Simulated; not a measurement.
**Geometry relaxation of Sn2CO2 (part 1 of 2)**

The run: geometry relaxation of Sn2CO2 (slab, 5 atoms in the cell). Method and program: DFT PBE+D3(BJ), scalar-relativistic, plane waves, PAW, PAW set soft_1, spin-polarised.

The structure derives from a Materials Project entry. The input holds or restrains some coordinates. Forces given for the steps count only the free coordinates. Figures and captions count atoms from 1; the log counts them from 0 in places.

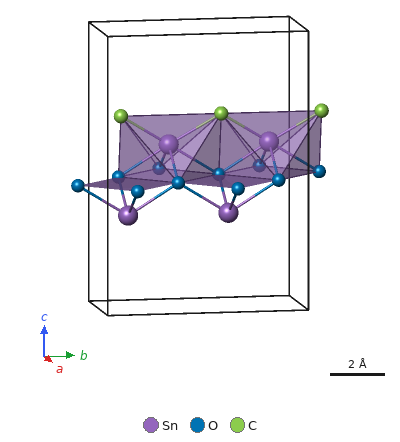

*The starting structure (polyhedral view of the 1 × 2 repeat of the cell, with the vacuum cut short, seen slightly off an axis; polyhedra are completed across the faces of the cell). An atom can appear more than once, as a periodic image.*

Input file:
```yaml
crystal:
  lattice:
    - [3.8201629938, 0.0, 0.0]
    - [0.0, 3.8201629938, 0.0]
    - [0.0, 0.0, 17.8630415395]
  atoms:
    - { symbol: Sn, position: [0.75, 0.25, 0.2239260314] }
    - { symbol: O, position: [0.25, 0.25, 0.2900693456] }
    - { symbol: O, position: [0.75, 0.75, 0.2900693456] }
    - { symbol: Sn, position: [0.25, 0.75, 0.3562126598] }
    - { symbol: C, position: [0.375, 1.25, 0.4225779227], spin: 2.0 }
basis:
  ecutwfc: 420
kpoints:
  mp_grid: { grid: [7, 7, 1] }
hamiltonian:
  xc: pbe
  pseudopotentials: { kind: paw, paw: { folder: soft_1 } }
  dispersion: d3bj
scf:
  occupations: { method: gaussian, width: 0.05 }
output:
  forces: true
  eigenvalues: true
  populations: true
magnetization:
  spin_polarized: true
relax:
  adjacent_minimum: "off"
  f_tol: 0.025
  max_steps: 30
  constraints: [{ sites: [0, 1, 2] }, { sites: [4], fix: xy }]
efield:
  axis: 3
  dipole_correction: true
  ramp_width: 0.04
```

Command:
```bash
dft run input.yaml --threads 1 --pin off --max-ram 3072MiB --backend cpu --events-out ev --progress --plain --runs-dir out
```

The program's output:
```
Engine: dft, aarch64-unknown-linux-gnu
Pseudopotentials: kind: paw
Pseudopotential: Sn, paw, valence charge 14, recommended cutoff 420 eV (normal), [file]
Pseudopotential: O, paw, valence charge 6, recommended cutoff 420 eV (normal), [file]
Pseudopotential: C, paw, valence charge 4, recommended cutoff 420 eV (normal), [file]
Functional definition: PBE
  parameter kappa = 0.804
  parameter beta = 0.06672455060314922
  exchange = pbe_x(kappa = kappa, mu = beta*pi^2/3)
  correlation = pbe_c(beta = beta)
Crystal: 5 atoms, lattice volume = 260.687 Å³
Basis set: ecut = 420 eV, 5099 PW (Γ), exchange–correlation on 54×54×240 points (8 copies of the dense FFT grid, shifted against one another)
Bands: 28, of which v1, the nominal top of the filled ones, is band 22 counted from 1 (21 counted from 0)
Symmetry: 2 space group operations
k-points: 16 of 49 (time reversal used)
Non-local potential: Sn, projectors of the file, l = 0: 2, l = 1: 2, l = 2: 2, l = 3: 1
Non-local potential: O, projectors of the file, l = 0: 2, l = 1: 2, l = 2: 1
Non-local potential: C, projectors of the file, l = 0: 2, l = 1: 2, l = 2: 1
PAW form: soft (Blöchl's): semilocal exchange-correlation on the pseudo side does not see the compensation charge
PAW one-centre angular grid: Sn, 590 points (default); XC on 64 Gauss nodes
PAW one-centre angular grid: O, 110 points (default); XC on 64 Gauss nodes
PAW one-centre angular grid: C, 110 points (default); XC on 64 Gauss nodes
Initial density: superposition of atomic densities (neutral atoms: chi_scale 0, normalization atom)
Starting moments: Σ|m| = 2 μB on 1 of 5 sites
Initial wavefunctions: pseudopotential atomic-orbital guess
Functional: x = pbe(κ = 0.804, μ = 0.2195149727645171), c = pbe(β = 0.06672455060314922)
SCF iter   1: F=—  HF=-13433.155723 eV  |F-HF|=—  |Δ(HF+E_count)|=         —  Δρ=3.75e-2 (↑3.75e-2 ↓3.49e-2)  dr2=1.57e1  dr2_m=8.01e-2  M=2.000 μB ∫|m|=2.126 μB  β_m=1.00  ethr=3.10e-3  p=0.000 e·Å  D=1.94e-6 V/Å  ΔV_dip=-0.00 eV  dr2_dipole=1.56e-1  V_vac-E_F(+/−)=6.86/6.86 eV  ⟨swp⟩=7.8  Hψ=4465  notcnv=0
efield: sawtooth ramp at fractional position 0.8033 (placed from the atoms, in the widest stretch of the axis that holds none; the zero of the levels goes with the place), width 0.0400; the density the first Hamiltonian is built on has a dipole p = 0.000 e·Å; the dipole correction subtracts the counter field D = 1.94e-6 V/Å, which shifts the + side's vacuum level by -0.00 eV against the − side's; the planar-averaged density in the ramp window peaks in size at 1.9e-6 e/Å³
preconditioner: auto → Resta (q_TF=auto, 2.028 Å⁻¹)  ε∞=1.8  [insulator: Δε(μ)=0.158 eV  Ē_g=17.077 eV  σ=0.050 eV  W_gap=0.97  n_scr=38 (ndim 8)  ℏωp=15.3 eV  f_vac=0.613  D(μ)=0.11/eV (n_scr^D=0)  ε∞_Penn≈1.8  vacuum switching on, ρ_ref=2.1e-2 e/Å³]
spin=Collinear: Resta preconditioning applied to the charge; magnetization (m = ρ↑ − ρ↓) channel mixes plain (no charge-response kernel on spin).
SCF iter   2: F=—  HF=-13429.480796 eV  |F-HF|=—  |Δ(HF+E_count)|=    3.67e0  Δρ=1.10e-2 (↑1.03e-2 ↓1.10e-2)  dr2=1.23e0  dr2_m=1.70e-2  M=1.995 μB ∫|m|=2.066 μB  β_m=0.30  ethr=3.10e-3  p=-0.130 e·Å  D=-9.02e-2 V/Å  ΔV_dip=1.61 eV  dr2_dipole=1.10e-2  V_vac-E_F(+/−)=6.26/4.65 eV  ⟨swp⟩=4.3  Hψ=2509  notcnv=0  defer=54  κ⁻¹=1.0e0(r=1)
preconditioner: auto → LDOS  [metal: Δε(μ)=0.025 eV  Ē_g=16.821 eV  σ=0.050 eV  W_gap=0.26  n_scr=38 (ndim 8)  ℏωp=15.3 eV  f_vac=0.619  D(μ)=1.00/eV (n_scr^D=4)]
spin=Collinear: LDOS preconditioning applied to the charge; magnetization (m = ρ↑ − ρ↓) channel mixes plain (no charge-response kernel on spin).
SCF iter   3: F=—  HF=-13429.306027 eV  |F-HF|=—  |Δ(HF+E_count)|=   1.75e-1  Δρ=8.21e-3 (↑6.76e-3 ↓8.21e-3)  dr2=4.43e-1  dr2_m=9.00e-3  M=1.925 μB ∫|m|=1.999 μB  β_m=0.30  ethr=2.79e-3  p=-0.135 e·Å  D=-9.37e-2 V/Å  ΔV_dip=1.67 eV  dr2_dipole=3.26e-3  V_vac-E_F(+/−)=6.06/4.39 eV  ⟨swp⟩=2.1  Hψ=1291  notcnv=0  defer=50  κ⁻¹=1.2e-2(r=2)
SCF iter   4: F=—  HF=-13429.253981 eV  |F-HF|=—  |Δ(HF+E_count)|=   5.20e-2  Δρ=2.84e-3 (↑2.17e-3 ↓2.84e-3)  dr2=3.12e-2  dr2_m=7.64e-3  M=1.840 μB ∫|m|=1.915 μB  β_m=0.30  ethr=1.01e-3  p=-0.120 e·Å  D=-8.30e-2 V/Å  ΔV_dip=1.48 eV  dr2_dipole=2.75e-3  V_vac-E_F(+/−)=5.86/4.38 eV  ⟨swp⟩=2.5  Hψ=1422  notcnv=0  defer=50  κ⁻¹=2.3e-4(r=3)
SCF iter   5: F=—  HF=-13429.258484 eV  |F-HF|=—  |Δ(HF+E_count)|=   4.50e-3  Δρ=1.85e-3 (↑1.52e-3 ↓1.85e-3)  dr2=6.75e-3  dr2_m=5.75e-3  M=1.819 μB ∫|m|=1.890 μB  β_m=0.30  ethr=7.08e-5  p=-0.124 e·Å  D=-8.60e-2 V/Å  ΔV_dip=1.54 eV  dr2_dipole=7.27e-4  V_vac-E_F(+/−)=5.80/4.26 eV  ⟨swp⟩=3.0  Hψ=1608  notcnv=0  defer=50  κ⁻¹=1.5e-4(r=4)
SCF iter   6: F=—  HF=-13429.261949 eV  |F-HF|=—  |Δ(HF+E_count)|=   3.46e-3  Δρ=1.45e-3 (↑1.25e-3 ↓1.45e-3)  dr2=3.26e-3  dr2_m=3.94e-3  M=1.807 μB ∫|m|=1.876 μB  β_m=0.30  ethr=1.53e-5  p=-0.124 e·Å  D=-8.60e-2 V/Å  ΔV_dip=1.54 eV  dr2_dipole=4.33e-4  V_vac-E_F(+/−)=5.79/4.25 eV  ⟨swp⟩=1.7  Hψ=965  notcnv=0  defer=50  κ⁻¹=2.4e-5(r=5)
SCF iter   7: F=—  HF=-13429.263975 eV  |F-HF|=—  |Δ(HF+E_count)|=   2.03e-3  Δρ=1.04e-3 (↑9.22e-4 ↓1.04e-3)  dr2=3.23e-4  dr2_m=2.23e-3  M=1.812 μB ∫|m|=1.876 μB  β_m=0.30  ethr=7.40e-6  p=-0.125 e·Å  D=-8.65e-2 V/Å  ΔV_dip=1.55 eV  dr2_dipole=2.10e-5  V_vac-E_F(+/−)=5.77/4.23 eV  ⟨swp⟩=2.1  Hψ=1274  notcnv=0  defer=50  κ⁻¹=4.3e-6(r=6)
SCF iter   8: F=—  HF=-13429.265353 eV  |F-HF|=—  |Δ(HF+E_count)|=   1.38e-3  Δρ=9.29e-4 (↑8.56e-4 ↓9.29e-4)  dr2=2.39e-4  dr2_m=1.88e-3  M=1.795 μB ∫|m|=1.858 μB  β_m=0.30  ethr=7.35e-7  p=-0.125 e·Å  D=-8.67e-2 V/Å  ΔV_dip=1.55 eV  dr2_dipole=4.16e-5  V_vac-E_F(+/−)=5.77/4.23 eV  ⟨swp⟩=2.2  Hψ=1283  notcnv=0  defer=50  κ⁻¹=2.7e-6(r=7)
SCF iter   9: F=—  HF=-13429.266357 eV  |F-HF|=—  |Δ(HF+E_count)|=   1.00e-3  Δρ=7.81e-4 (↑7.81e-4 ↓7.73e-4)  dr2=1.01e-4  dr2_m=1.42e-3  M=1.785 μB ∫|m|=1.847 μB  β_m=0.30  ethr=5.44e-7  p=-0.126 e·Å  D=-8.72e-2 V/Å  ΔV_dip=1.56 eV  dr2_dipole=8.79e-6  V_vac-E_F(+/−)=5.77/4.22 eV  ⟨swp⟩=2.0  Hψ=1187  notcnv=0  defer=50  κ⁻¹=1.3e-7(r=8)
SCF iter  10: F=—  HF=-13429.267089 eV  |F-HF|=—  |Δ(HF+E_count)|=   7.32e-4  Δρ=7.05e-4 (↑7.05e-4 ↓6.68e-4)  dr2=1.17e-4  dr2_m=1.09e-3  M=1.776 μB ∫|m|=1.836 μB  β_m=1.20  ethr=2.30e-7  p=-0.126 e·Å  D=-8.74e-2 V/Å  ΔV_dip=1.56 eV  dr2_dipole=4.18e-6  V_vac-E_F(+/−)=5.77/4.21 eV  ⟨swp⟩=2.3  Hψ=1180  notcnv=0  defer=50
Mixer restart at iter 10: flushing history
spin-set hold released at iteration 10 (site moments contracting): the magnetisation degrees of freedom join the quasi-Newton model from the next iteration; the mixer history was flushed
SCF iter  11: F=—  HF=-13429.268768 eV  |F-HF|=—  |Δ(HF+E_count)|=   1.68e-3  Δρ=5.67e-4 (↑5.67e-4 ↓4.31e-4)  dr2=8.06e-4  dr2_m=3.66e-4  M=1.741 μB ∫|m|=1.796 μB  β_m=0.52  ethr=2.30e-7  p=-0.126 e·Å  D=-8.75e-2 V/Å  ΔV_dip=1.56 eV  dr2_dipole=2.41e-5  V_vac-E_F(+/−)=5.78/4.22 eV  ⟨swp⟩=3.2  Hψ=1892  notcnv=0  defer=50
density mixer auto → msr1: a metal under ldos (density of states about μ 0.51 of a free-electron gas's, 38 screened modes)
SCF iter  12: F=—  HF=-13429.268814 eV  |F-HF|=—  |Δ(HF+E_count)|=   4.59e-5  Δρ=4.09e-4 (↑4.09e-4 ↓3.29e-4)  dr2=3.40e-4  dr2_m=2.44e-4  M=1.740 μB ∫|m|=1.795 μB  β_m=0.76  ethr=2.30e-7  p=-0.126 e·Å  D=-8.76e-2 V/Å  ΔV_dip=1.57 eV  dr2_dipole=1.26e-5  V_vac-E_F(+/−)=5.78/4.22 eV  ⟨swp⟩=2.0  Hψ=1198  notcnv=0  defer=50
SCF iter  13: F=—  HF=-13429.269137 eV  |F-HF|=—  |Δ(HF+E_count)|=   3.24e-4  Δρ=1.22e-4 (↑1.22e-4 ↓8.89e-5)  dr2=6.98e-5  dr2_m=1.73e-5  M=1.716 μB ∫|m|=1.766 μB  β_m=0.88  ethr=2.30e-7  p=-0.126 e·Å  D=-8.78e-2 V/Å  ΔV_dip=1.57 eV  dr2_dipole=8.88e-6  V_vac-E_F(+/−)=5.78/4.22 eV  ⟨swp⟩=3.1  Hψ=1728  notcnv=0  defer=50
SCF iter  14: F=—  HF=-13429.269167 eV  |F-HF|=—  |Δ(HF+E_count)|=   2.91e-5  Δρ=5.54e-5 (↑5.54e-5 ↓4.74e-5)  dr2=2.65e-5  dr2_m=1.54e-6  M=1.710 μB ∫|m|=1.760 μB  β_m=0.81  ethr=1.59e-7  p=-0.127 e·Å  D=-8.83e-2 V/Å  ΔV_dip=1.58 eV  dr2_dipole=3.70e-7  V_vac-E_F(+/−)=5.78/4.21 eV  ⟨swp⟩=2.5  Hψ=1573  notcnv=0  defer=50
SCF iter  15: F=-13429.269167 eV  HF=-13429.269167 eV  |F-HF|=1.33e-7  |Δ(HF+E_count)|=   7.14e-7  Δρ=1.59e-5 (↑1.27e-5 ↓1.59e-5)  dr2=1.42e-6  dr2_m=2.14e-7  M=1.706 μB ∫|m|=1.755 μB  ethr=3.55e-8  p=-0.127 e·Å  D=-8.82e-2 V/Å  ΔV_dip=1.58 eV  dr2_dipole=1.15e-7  V_vac-E_F(+/−)=5.78/4.21 eV  ⟨swp⟩=14.4  Hψ=4964  notcnv=0
SCF 1 converged in 15 iterations: F = -13429.269167 eV  dr2 = 1.42e-6
  greatest PAW one-centre occupation: 0.994 electrons in one spin orbital (limit 2), on the Sn atom at site 3 (counted from 0), in its partial waves of l = 2
relax step   1: F+E_penalty+E_count = -13429.26916744 eV  Δ(F+E_penalty+E_count) = +0.000e0 eV  max|allowed force component| = 8.304e-1 eV/Å  Δτ_max = 0.0000 Å  (15 SCF iters, dr2 threshold 1.56e-5 eV, accepted)
Initial density: handed on by an earlier stage of this run
Starting moments: Σ|m| = 2 μB on 1 of 5 sites; this step starts from the density that it was given
Initial wavefunctions: those handed on with the density
iter 1 solved again at ethr=2.12e-4 eV; its pass at ethr=3.10e-3 eV (dr2=9.31e-2 eV) is discarded
SCF iter   1: F=—  HF=-13429.312884 eV  |F-HF|=—  |Δ(HF+E_count)|=         —  Δρ=2.69e-3 (↑2.69e-3 ↓2.64e-3)  dr2=8.97e-2  dr2_m=9.03e-3  M=1.821 μB ∫|m|=1.865 μB  β_m=1.20  ethr=2.12e-4  p=-0.127 e·Å  D=-8.82e-2 V/Å  ΔV_dip=1.58 eV  dr2_dipole=1.60e-2  V_vac-E_F(+/−)=5.88/4.30 eV  ⟨swp⟩=1.8  Hψ=3527  notcnv=0  defer=49
efield: sawtooth ramp at fractional position 0.8033 (handed on by an earlier solve), width 0.0400; the density the first Hamiltonian is built on has a dipole p = -0.127 e·Å; the dipole correction subtracts the counter field D = -8.82e-2 V/Å, which shifts the + side's vacuum level by +1.58 eV against the − side's; the planar-averaged density in the ramp window peaks in size at 2.4e-6 e/Å³
preconditioner: auto → LDOS  [metal: Δε(μ)=0.047 eV  Ē_g=16.778 eV  σ=0.050 eV  W_gap=0.43  n_scr=38 (ndim 8)  ℏωp=15.3 eV  f_vac=0.624  D(μ)=2.48/eV (n_scr^D=6)]
spin=Collinear: LDOS preconditioning applied to the charge; magnetization (m = ρ↑ − ρ↓) channel mixes plain (no charge-response kernel on spin).
SCF iter   2: F=—  HF=-13429.322108 eV  |F-HF|=—  |Δ(HF+E_count)|=   9.22e-3  Δρ=1.86e-3 (↑1.86e-3 ↓1.62e-3)  dr2=6.12e-2  dr2_m=1.25e-3  M=1.898 μB ∫|m|=1.943 μB  β_m=1.20  ethr=2.04e-4  p=-0.123 e·Å  D=-8.50e-2 V/Å  ΔV_dip=1.52 eV  dr2_dipole=1.01e-2  V_vac-E_F(+/−)=5.87/4.35 eV  ⟨swp⟩=2.0  Hψ=1308  notcnv=0  defer=49  κ⁻¹=1.0e0(r=1)
preconditioner: auto → Resta (q_TF=auto, 2.028 Å⁻¹)  ε∞=1.8  [insulator: Δε(μ)=0.064 eV  Ē_g=16.782 eV  σ=0.050 eV  W_gap=0.62  n_scr=38 (ndim 8)  ℏωp=15.3 eV  f_vac=0.624  D(μ)=1.92/eV (n_scr^D=6)  ε∞_Penn≈1.8  vacuum switching on, ρ_ref=2.0e-2 e/Å³]
spin=Collinear: Resta preconditioning applied to the charge; magnetization (m = ρ↑ − ρ↓) channel mixes plain (no charge-response kernel on spin).
density mixer auto → broyden: gapped, with many states about μ (density of states about μ 0.50 of a free-electron gas's, 38 screened modes)
SCF iter   3: F=—  HF=-13429.314020 eV  |F-HF|=—  |Δ(HF+E_count)|=   8.09e-3  Δρ=1.51e-3 (↑1.12e-3 ↓1.51e-3)  dr2=2.29e-2  dr2_m=7.79e-4  M=1.943 μB ∫|m|=1.988 μB  β_m=1.20  ethr=1.39e-4  p=-0.096 e·Å  D=-6.66e-2 V/Å  ΔV_dip=1.19 eV  dr2_dipole=3.74e-3  V_vac-E_F(+/−)=5.78/4.59 eV  ⟨swp⟩=2.4  Hψ=1233  notcnv=0  defer=49  κ⁻¹=8.6e-2(r=2)
SCF iter   4: F=—  HF=-13429.313215 eV  |F-HF|=—  |Δ(HF+E_count)|=   8.05e-4  Δρ=7.12e-4 (↑6.12e-4 ↓7.12e-4)  dr2=3.14e-3  dr2_m=4.86e-5  M=1.925 μB ∫|m|=1.969 μB  β_m=1.20  ethr=5.22e-5  p=-0.107 e·Å  D=-7.45e-2 V/Å  ΔV_dip=1.33 eV  dr2_dipole=1.15e-6  V_vac-E_F(+/−)=5.83/4.50 eV  ⟨swp⟩=2.0  Hψ=1208  notcnv=0  defer=49  κ⁻¹=1.5e-2(r=3)
SCF iter   5: F=—  HF=-13429.313786 eV  |F-HF|=—  |Δ(HF+E_count)|=   5.71e-4  Δρ=3.62e-4 (↑3.62e-4 ↓2.84e-4)  dr2=5.40e-4  dr2_m=7.48e-5  M=1.911 μB ∫|m|=1.955 μB  β_m=1.20  ethr=7.13e-6  p=-0.108 e·Å  D=-7.53e-2 V/Å  ΔV_dip=1.34 eV  dr2_dipole=3.23e-6  V_vac-E_F(+/−)=5.83/4.49 eV  ⟨swp⟩=2.0  Hψ=1171  notcnv=0  defer=49  κ⁻¹=1.5e-3(r=4)
SCF iter   6: F=—  HF=-13429.314084 eV  |F-HF|=—  |Δ(HF+E_count)|=   2.98e-4  Δρ=1.99e-4 (↑1.99e-4 ↓1.81e-4)  dr2=2.63e-4  dr2_m=1.33e-5  M=1.895 μB ∫|m|=1.939 μB  β_m=1.20  ethr=1.23e-6  p=-0.108 e·Å  D=-7.50e-2 V/Å  ΔV_dip=1.34 eV  dr2_dipole=2.63e-5  V_vac-E_F(+/−)=5.83/4.49 eV  ⟨swp⟩=2.0  Hψ=1177  notcnv=0  defer=49  κ⁻¹=4.6e-4(r=5)
SCF iter   7: F=—  HF=-13429.314109 eV  |F-HF|=—  |Δ(HF+E_count)|=   2.53e-5  Δρ=1.03e-4 (↑9.57e-5 ↓1.03e-4)  dr2=4.81e-5  dr2_m=3.84e-7  M=1.890 μB ∫|m|=1.934 μB  β_m=1.20  ethr=5.98e-7  p=-0.109 e·Å  D=-7.57e-2 V/Å  ΔV_dip=1.35 eV  dr2_dipole=3.46e-9  V_vac-E_F(+/−)=5.84/4.48 eV  ⟨swp⟩=2.1  Hψ=1084  notcnv=0  defer=49  κ⁻¹=1.2e-4(r=6)
SCF iter   8: F=-13429.314140 eV  HF=-13429.314134 eV  |F-HF|=6.25e-6  |Δ(HF+E_count)|=   2.46e-5  Δρ=4.02e-5 (↑3.56e-5 ↓4.02e-5)  dr2=7.62e-6  dr2_m=7.61e-7  M=1.892 μB ∫|m|=1.936 μB  ethr=9.79e-8  p=-0.109 e·Å  D=-7.58e-2 V/Å  ΔV_dip=1.35 eV  dr2_dipole=5.01e-7  V_vac-E_F(+/−)=5.84/4.48 eV  ⟨swp⟩=12.2  Hψ=4148  notcnv=0
SCF 2 converged in 8 iterations: F = -13429.314140 eV  dr2 = 7.62e-6
[... from here on the iterations of each SCF are left out, up to the last one ...]
relax step   2: F+E_penalty+E_count = -13429.31414014 eV  Δ(F+E_penalty+E_count) = -4.497e-2 eV  max|allowed force component| = 3.725e-1 eV/Å  Δτ_max = 0.0994 Å  (8 SCF iters, dr2 threshold 4.31e-5 eV, accepted)
efield: sawtooth ramp at fractional position 0.8033 (handed on by an earlier solve), width 0.0400; the density the first Hamiltonian is built on has a dipole p = -0.109 e·Å; the dipole correction subtracts the counter field D = -7.58e-2 V/Å, which shifts the + side's vacuum level by +1.35 eV against the − side's; the planar-averaged density in the ramp window peaks in size at 2.3e-6 e/Å³
preconditioner: auto → LDOS  [metal: Δε(μ)=0.045 eV  Ē_g=16.804 eV  σ=0.050 eV  W_gap=0.48  n_scr=38 (ndim 8)  ℏωp=15.3 eV  f_vac=0.625  D(μ)=1.94/eV (n_scr^D=6)]
spin=Collinear: LDOS preconditioning applied to the charge; magnetization (m = ρ↑ − ρ↓) channel mixes plain (no charge-response kernel on spin).
density mixer auto → msr1: a metal under ldos (density of states about μ 0.48 of a free-electron gas's, 38 screened modes)
SCF 3 converged in 5 iterations: F = -13429.325430 eV  dr2 = 9.13e-7
relax step   3: F+E_penalty+E_count = -13429.32542993 eV  Δ(F+E_penalty+E_count) = -1.129e-2 eV  max|allowed force component| = 2.670e-1 eV/Å  Δτ_max = 0.0286 Å  (5 SCF iters, dr2 threshold 8.67e-6 eV, accepted)
efield: sawtooth ramp at fractional position 0.8033 (handed on by an earlier solve), width 0.0400; the density the first Hamiltonian is built on has a dipole p = -0.111 e·Å; the dipole correction subtracts the counter field D = -7.69e-2 V/Å, which shifts the + side's vacuum level by +1.37 eV against the − side's; the planar-averaged density in the ramp window peaks in size at 2.4e-6 e/Å³
preconditioner: auto → LDOS  [metal: Δε(μ)=0.041 eV  Ē_g=16.829 eV  σ=0.050 eV  W_gap=0.40  n_scr=38 (ndim 8)  ℏωp=15.3 eV  f_vac=0.624  D(μ)=1.08/eV (n_scr^D=4)]
spin=Collinear: LDOS preconditioning applied to the charge; magnetization (m = ρ↑ − ρ↓) channel mixes plain (no charge-response kernel on spin).
preconditioner: auto → Resta (q_TF=auto, 2.028 Å⁻¹)  ε∞=1.8  [insulator: Δε(μ)=0.066 eV  Ē_g=16.829 eV  σ=0.050 eV  W_gap=0.63  n_scr=38 (ndim 8)  ℏωp=15.3 eV  f_vac=0.624  D(μ)=0.59/eV (n_scr^D=2)  ε∞_Penn≈1.8  vacuum switching on, ρ_ref=2.1e-2 e/Å³]
spin=Collinear: Resta preconditioning applied to the charge; magnetization (m = ρ↑ − ρ↓) channel mixes plain (no charge-response kernel on spin).
density mixer auto → broyden: gapped, with many states about μ (density of states about μ 0.42 of a free-electron gas's, 38 screened modes)
SCF 4 converged in 6 iterations: F = -13429.332938 eV  dr2 = 1.16e-5
```

Timing: the PBE+D3(BJ) relaxation behind this (5 atoms in its input) took 2.4 min of wall time on one thread of Arm Neoverse V1, with a peak memory of 0.52 GiB. The host was shared, and the program was a development build.
